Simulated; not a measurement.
# NaWO3: which magnetic order is lowest, part 2 of 2

Aim: find out whether NaWO3 carries moments, and which collinear order costs least.

Plane-wave spin-polarised DFT; first run at r²SCAN with U = 0.75 eV on W d; each input names its own settings.

So far. Step 2 (Order 1, typed as ferro +): The run ends non-magnetic by the rule used here (no moment over 0.15 μB; the largest is 0.017).

The database entry behind the starting cell is an old determination (1949), so it need not match the best structure at ambient conditions.

## 3. Order 2, typed as antiferro q=(1/2,1/2,1/2) +− (continued)

Level of this step: r²SCAN with U = 0.75 eV on W d; plane-wave spin-polarised DFT, collinear, default PAW files, self-consistent single point.

The site moment vanishes on all atoms.

The run ends non-magnetic by the rule used here (no moment over 0.15 μB; the largest is 0.000).

## 4. Order 3, typed as antiferro q=(0,0,1/2) +−

A self-consistent run from these starting moments shows which magnetic state they lead to.

The cell is doubled to 10 atoms to hold this order.

This run holds the same structure in another cell (a 7.720 → 3.860 Å, b 5.459 → 3.860 Å, c 5.459 → 7.720 Å, α 60.0 → 90.0°, β 45.0 → 90.0°, γ 45.0 → 90.0°).

File input.yaml:

```yaml
crystal:
  lattice:
    - [3.86, 0.0, 0.0]
    - [0.0, 3.86, 0.0]
    - [0.0, 0.0, 7.72]
  atoms:
    - { symbol: Na, position: [0.0, 0.0, 0.0] }
    - { symbol: Na, position: [0.0, 0.0, 0.5] }
    - { symbol: W, position: [0.5, 0.5, 0.25], spin: 1.0 }
    - { symbol: W, position: [0.5, 0.5, 0.75], spin: -1.0 }
    - { symbol: O, position: [0.5, 0.5, 0.0] }
    - { symbol: O, position: [0.5, 0.5, 0.5] }
    - { symbol: O, position: [0.0, 0.5, 0.25] }
    - { symbol: O, position: [0.0, 0.5, 0.75] }
    - { symbol: O, position: [0.5, 0.0, 0.25] }
    - { symbol: O, position: [0.5, 0.0, 0.75] }
magnetization:
  spin_polarized: true
kpoints:
  mp_grid: { grid: [8, 8, 4] }
hamiltonian:
  xc: r2scan
  hubbard:
    sites: [{ species: W, l: d, u_eff: 0.75 }]
    projectors: ortho-atomic
scf:
  occupations: { method: fermi_dirac, width: 0.05 }
checkpoint:
  write: ground.run
  compress: false
  write_wavefunctions: false
  write_every: 100000
```

Command:

```bash
> dft run input.yaml --threads 4 --pin off --max-ram 8192MiB --backend cpu --events-out ev --progress --plain --runs-dir out
```

Numbers of over 12 decimals in the logs are rounded to 6 here.

What it wrote:

```text
[...]
Crystal: 10 atoms, lattice volume = 115.025 Å³
Basis set: ecut = 500 eV, 2881 PW (Γ), exchange–correlation on 120×120×240 points (64 copies of the dense FFT grid, shifted against one another)
Bands: 52, of which v1, the nominal top of the filled ones, is band 41 counted from 1 (40 counted from 0)
Symmetry: 16 space group operations
[...]
k-points: 45 of 256
[...]
Free energy (F): -27188.831386 eV
[...]
Internal energy: -27188.803665 eV  (E = F + TS)
E sigma→0 (E₀):  -27188.817525 eV
Entropy (-TS):   -0.027722 eV (-2.772 meV/atom)
Fermi energy:    11.625577 eV
[...]
Occupation matrices written to <dir>
[key lines of the parts left out:]
SCF converged after 25 iterations
Magnetization: 0.0000 μB (41.0000 up, 41.0000 down)
```

Elapsed: 46 s, on 4 threads of Intel Xeon 6975P-C (Granite Rapids), shared host; peak memory 1.3 GiB; 2.9 min of CPU time.

Site moment by atom:

| atom | site moment (μB) |
| --- | --- |
| Na1 | 0.0000 |
| Na2 | 0.0000 |
| W3 | 0.0220 |
| W4 | -0.0220 |
| O5 | 0.0000 |
| O6 | 0.0000 |
| O7 | -0.0003 |
| O8 | 0.0003 |
| O9 | -0.0003 |
| O10 | 0.0003 |

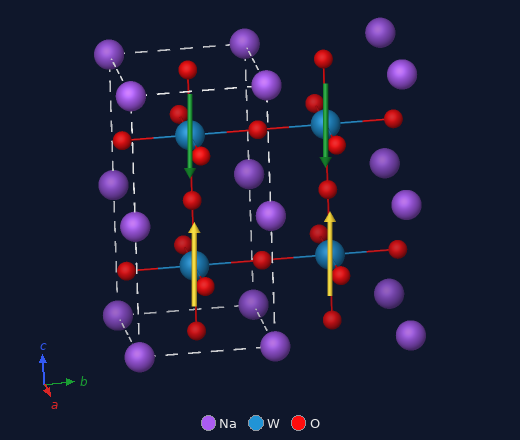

Site moment as arrows, the longest 0.0220 μB. Up and down stand for the sign. Arrows give size and sign along the axis of quantisation, drawn up and down the page. The two directions have two colours. 1×2×1 cells are drawn. Some periodic images of atoms are drawn too.

The run ends non-magnetic by the rule used here (no moment over 0.15 μB; the largest is 0.022).

## 5. Order 4, typed as antiferro q=(0,1/2,1/2) +−

The cell is doubled to 10 atoms to hold this order.

This run holds the same structure in another cell (b 3.860 → 7.720 Å, c 7.720 → 5.459 Å, α 90.0 → 45.0°).

input.yaml, the sections that differ from step 4:

```yaml
crystal:
  lattice:
    - [3.86, 0.0, 0.0]
    - [0.0, 7.72, 0.0]
    - [0.0, 3.86, 3.86]
  atoms:
    - { symbol: Na, position: [0.0, 0.0, 0.0] }
    - { symbol: Na, position: [0.0, 0.5, 0.0] }
    - { symbol: W, position: [0.5, 0.0, 0.5], spin: 1.0 }
    - { symbol: W, position: [0.5, 0.5, 0.5], spin: -1.0 }
    - { symbol: O, position: [0.5, 0.25, 0.0] }
    - { symbol: O, position: [0.5, 0.75, 0.0] }
    - { symbol: O, position: [0.0, 0.0, 0.5] }
    - { symbol: O, position: [0.0, 0.5, 0.5] }
    - { symbol: O, position: [0.5, 0.75, 0.5] }
    - { symbol: O, position: [0.5, 0.25, 0.5] }
kpoints:
  mp_grid: { grid: [8, 4, 8] }
# magnetization, hamiltonian, scf, checkpoint: as in step 4
```

What it wrote:

```text
[...]
Crystal: 10 atoms, lattice volume = 115.025 Å³
Basis set: ecut = 500 eV, 2911 PW (Γ), exchange–correlation on 120×240×160 points (64 copies of the dense FFT grid, shifted against one another)
Bands: 52, of which v1, the nominal top of the filled ones, is band 41 counted from 1 (40 counted from 0)
Symmetry: 16 space group operations
[...]
k-points: 45 of 256
[...]
k-point 0 ↑: bands = [... 37 lower, 7.2208, 7.2208, 8.0753, 9.9164, 9.9164, 9.9164, 13.1160, 13.1160, ... 7 higher]
  k-point 1 ↑: bands = [... 37 lower, 7.1512, 7.1512, 7.9325, 9.9285, 10.4933, 10.4933, 12.6964, 13.1109, ... 7 higher]
  k-point 2 ↑: bands = [... 37 lower, 7.1285, 7.1285, 7.4810, 9.9580, 11.6328, 11.6328, 11.6784, 13.0989, ... 7 higher]
  k-point 44 ↓: bands = [... 37 lower, 7.2580, 7.6088, 7.6088, 12.5108, 12.5108, 13.5264, 13.5264, 13.7096, ... 7 higher]
Occupation matrices written to <dir>
[key lines of the parts left out:]
SCF converged after 24 iterations
Magnetization: 0.0000 μB (41.0000 up, 41.0000 down)
Free energy (F): -27188.831371 eV
Fermi energy:    11.627271 eV
```

It took 53 s on 4 threads; peak memory 1.5 GiB; 3.3 min of CPU time.

The run ends non-magnetic by the rule used here (no moment over 0.15 μB; the largest is 0.000).

## 6. What came out

| Quantity | Value |
| --- | --- |
| lowest state found | non-magnetic |
| starts that kept a moment | 0 of 4 |

**Reading.** None of the 4 starts keeps a moment, so these runs find no magnetism at this level; orders in larger cells may still exist. The runs' energies spread over 0.0017 meV an atom.

What this leaves open: Only free energies at a smearing of 0.05 eV are compared; with states at the Fermi level the differences shift at zero width. Only 1 distinct end states were reached, which is no proof of the ground state: further patterns and wavevectors are not in the ranking. The cell is a database entry; whether it is the phase that this substance takes at low temperature was not checked, so the results belong to this structure alone.

[Logs and program files are shortened in this print: banners, set-up blocks, solver, clock and traceback lines can be left out without a mark of their own.]

[Logs are printed without paths, hosts, clocks, repeated set-up lines and the standing remarks that a program may print on its own settings, such as how far it seeks lower states.]

[Hosts, paths, dates, database ids (printed as entryN), source tags and the programs' standing remarks are cut or masked in the printed files.]

[Where a cell is said to come from a database of computed structures, the database is the Materials Project.]
